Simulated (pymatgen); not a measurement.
# From powder lines to a crystal structure

Lead, with a density of 11.35 g/cm³, gives this powder pattern with Cu Kα₁ radiation (1.5406 Å). What is its structure?

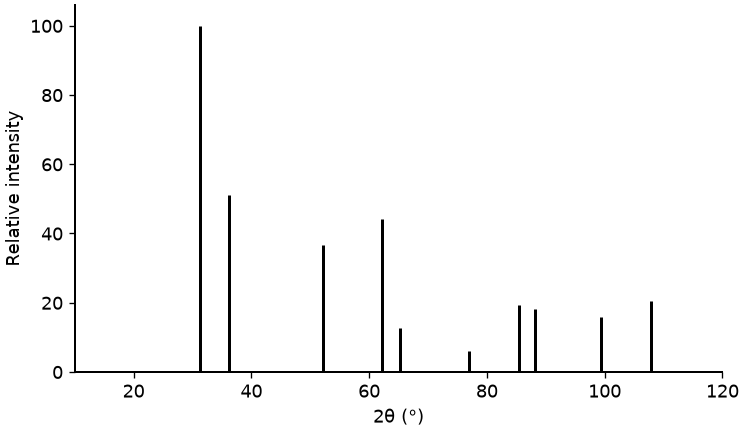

## Solution

1. With Cu Kα₁ radiation (1.5406 Å) the first seven lines stand at 2θ = 31.27°, 36.27°, 52.23°, 62.14°, 65.24°, 76.99° and 85.42°. Their sin² θ stand to each other as 3, 4, 8, 11, 12, 16 and 19, sums of three squares. Only lines with all indices odd or all even occur, so the lattice is face-centred cubic, with a = 4.950 Å.
2. An atom weighs 207.2 g/mol. With the density of 11.35 g/cm³ the cell holds ρa³N_A/M = 4.00 of them, so four.
3. Four atoms a cell is one on each lattice point, so nothing is left to place.

Lead is face-centred cubic, space group Fm3̄m, a = 4.950 Å. Each atom has twelve neighbours at a/√2 = 3.50 Å. (The pattern is a simulation.)

Cost of the run (pymatgen, X-ray powder pattern, Pb): 3.6 s of wall time on 1 thread of Arm Neoverse N1, shared host.
